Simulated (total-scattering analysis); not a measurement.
# Neighbours and bond angles in glassy 26SiO₂–38TiO₂–35ZrO₂ (mol %)

Glassy 26SiO₂–38TiO₂–35ZrO₂ (mol %) at 300 K, in a periodic box of 2400 atoms; classical molecular dynamics, Morse and Coulomb pair potential with partial charges (Pedone, Malavasi, Menziani, Cormack and Segre, J. Phys. Chem. B 110, 11780 (2006)). The density is 3.67 g/cm³. All curves are averages over 8.0 ps. How it was made: 2400 atoms placed at random at 3.79 g/cm³, melted at 4000 K for 8 ps, cooled at 200 K/ps. So fast a quench leaves no time for crystals.

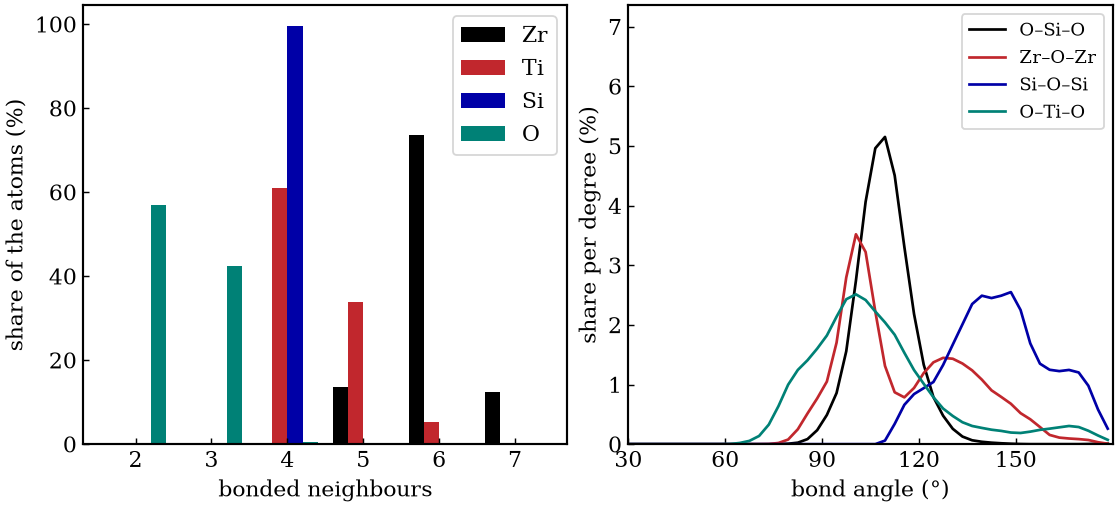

Two atoms count as bonded up to 2.04 Å for Si–O, 2.50 Å for Ti–O and 2.72 Å for Zr–O, each the first minimum of its pair function. 74 % of the Zr atoms have six neighbours (6.00 on average). 61 % of the Ti atoms have four neighbours (4.44 on average). Nearly all Si atoms have four neighbours. The O–Si–O angle is most often about 109°, near the 109.5° in a regular tetrahedron. The Zr–O–Zr angle has maxima near 101° and 128°. The Si–O–Si angle is most common between 136° and 152°. By bridging oxygens the silicon atoms divide into 30 % Q⁰, 46 % Q¹, 21 % Q² and 4 % Q³, the groups that ²⁹Si NMR tells apart. Of the rings in the network, those of five are the most common (100 %).

Unless a measurement is named, the values are calculated.

Measured cost: 4.6 min on 1 thread of Arm Neoverse V1, shared host (LAMMPS, dynamics of 20866 steps in all, Zr141Ti154Si105O800, 2400 atoms).
